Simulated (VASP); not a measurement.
# Zone-centre vibrations of InSe

InSe, hexagonal, space group P6̄m2 (No. 187), a = 4.012 Å and c = 16.855 Å. Zone-centre modes computed with PBEsol in VASP (6 × 6 × 2 k-points), at the computed lattice constants. Each line is drawn with a width of 10 cm⁻¹, chosen for the plot; the lines are those of transverse modes, and the longitudinal ones of polar modes lie higher.

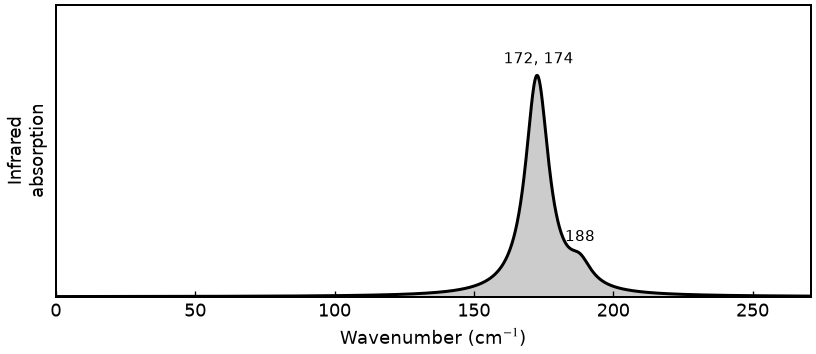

The primitive cell has eight atoms, so there are 21 optical modes at the zone centre; they fall on 14 frequencies. In the infrared spectrum the mode at 172.5 cm⁻¹ stands out.

| frequency (cm⁻¹) | modes | infrared (strongest = 100) |
| --- | --- | --- |
| 15.8 | 2 | 0 |
| 23.7 | 1 | 0 |
| 36.4 | 2 | 0 |
| 38.2 | 2 | 0 |
| 104.8 | 1 | 0 |
| 107.6 | 1 | 0 |
| 168.6 | 2 | 0 |
| 170.2 | 2 | 0 |
| 172.5 | 2 | 100 |
| 174.0 | 2 | 16 |
| 188.1 | 1 | 12 |
| 197.2 | 1 | 0 |
| 223.6 | 1 | 0 |
| 224.1 | 1 | 0 |

Its layers are held together partly by dispersion forces, which PBEsol leaves out, so spacings and soft modes between them are uncertain.

The run (VASP, DFPT phonons and dielectric response, PBEsol, InSe, 8 atoms, k-mesh 6×6×2, cutoff 450 eV) took 17 min on 4 MPI ranks of Intel Xeon 6975P-C (Granite Rapids), shared host.
